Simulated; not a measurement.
Ge5H4: single-point calculation

System: Ge5H4, multiplicity 3.
Method: UKS PBE0-D4/def2-TZVP.

The geometry comes from this level: r2SCAN-D4/def2-SVP.

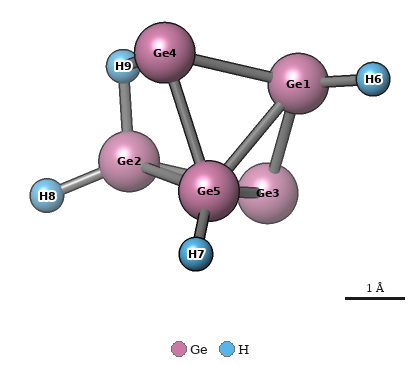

**Figure 1.** The structure as given in the input (ball-and-stick view, seen at a tilt; atoms are numbered from 1 in the order of the input). Sticks mark near contacts.

### Input
```yaml
crystal:
  periodic: [false, false, false]
  atoms:
    - {symbol: Ge, position_ang: [1.939338, 0.176962, 0.025707]}
    - {symbol: Ge, position_ang: [-1.286425, 0.491353, 0.973200]}
    - {symbol: Ge, position_ang: [0.348159, 2.060695, -0.008713]}
    - {symbol: Ge, position_ang: [0.401732, -1.737891, 0.623697]}
    - {symbol: Ge, position_ang: [-0.285635, -0.178079, -1.194037]}
    - {symbol: H, position_ang: [3.106919, 0.034532, -0.964829]}
    - {symbol: H, position_ang: [-0.993848, -0.493975, -2.503228]}
    - {symbol: H, position_ang: [-2.783217, 0.243031, 1.150402]}
    - {symbol: H, position_ang: [-0.447022, -0.596618, 1.897791]}
basis:
  gaussian: {orbitals: def2-TZVP}
magnetization: {spin_polarized: true, initial_magnetization: 2}
hamiltonian: {xc: pbe0, dispersion: d4}
scf: {omitted_lower_state_checks: [starts]}
output: {orbitals: {seedname: orbitals}}
```

Launch command:
```bash
dft run in.yaml --threads 4 --pin off --events-out ev --progress --plain --max-ram 4787MiB
```

### The program's output
```
Functional definition: PBE0
  name "PBE0"
  cite "Adamo & Barone, J. Chem. Phys. 110, 6158 (1999) doi:10.1063/1.478522"
  cite "Perdew, Burke & Ernzerhof, Phys. Rev. Lett. 77, 3865 (1996) doi:10.1103/PhysRevLett.77.3865"
  parent pbe
  parameter a = 0.25
  parameter kappa = 0.804
  parameter beta = 0.06672455060314922
  exchange = (1 - a)*pbe_x(kappa = kappa, mu = beta*pi^2/3) + a*exact_x
  correlation = pbe_c(beta = beta)
these checks for a lower state are left out or cut short: starts
1828 factors; integrals over basis functions are off by at most 1.0e-3 eV
mean field evaluation 1: about -282617.6129 eV, gradient 2.3e1 eV
mean field evaluation 2: about -282617.0904 eV, gradient 2.4e1 eV
mean field evaluation 4: about -282619.2074 eV, gradient 2.1e0 eV
mean field evaluation 8: about -282619.3283 eV, gradient 3.2e-1 eV
mean field evaluation 16: about -282619.3304 eV, gradient 1.3e-2 eV
mean field evaluation 32: about -282619.3305 eV, gradient 1.5e-4 eV
mean field -282619.33047934 eV, -10386.0688288530 hartree, gradient 1.2e-5 eV, S^2 2.021563; 0 other end points of the search recorded, 0 dependent functions left out
reference -282619.33051089 eV, -10386.0688300125 hartree; 83, 81 occupied and 181, 183 virtual orbitals, 1828 factors
Total energy: -282619.69313343 eV, -10386.0821561451 hartree
Checks for a lower state left out: starts
```

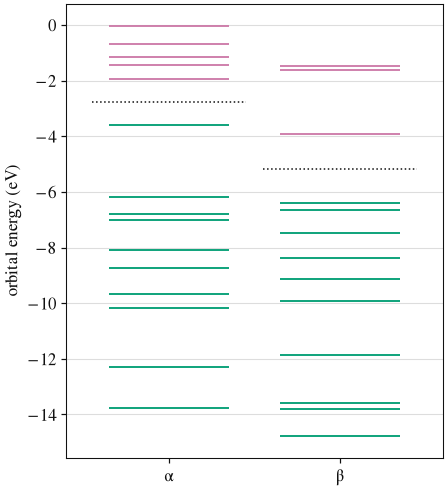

**Figure 2.** Orbital energies near the frontier for α and β spins; the dotted line parts filled from empty levels, and levels within 0.02 eV of each other stand side by side. α: highest filled −3.58 eV, lowest empty −1.94 eV, 1.64 eV apart; β: highest filled −6.41 eV, lowest empty −3.93 eV, 2.48 eV apart.

### Key numbers

```tsv
quantity	value
outcome	converged
total energy	−282619.6931 eV
mean-field energy	−282619.3305 eV
dispersion energy	−0.3626 eV
⟨S²⟩	2.022
SCF solution under orbital rotations	stable
HOMO (either spin)	−3.58 eV
LUMO (either spin)	−3.93 eV
hardware	4 threads of Arm Neoverse V1, 23 GiB of memory available, shared host
wall time	36 s (CPU time 2.3 min)
peak memory	1.6 GiB
```
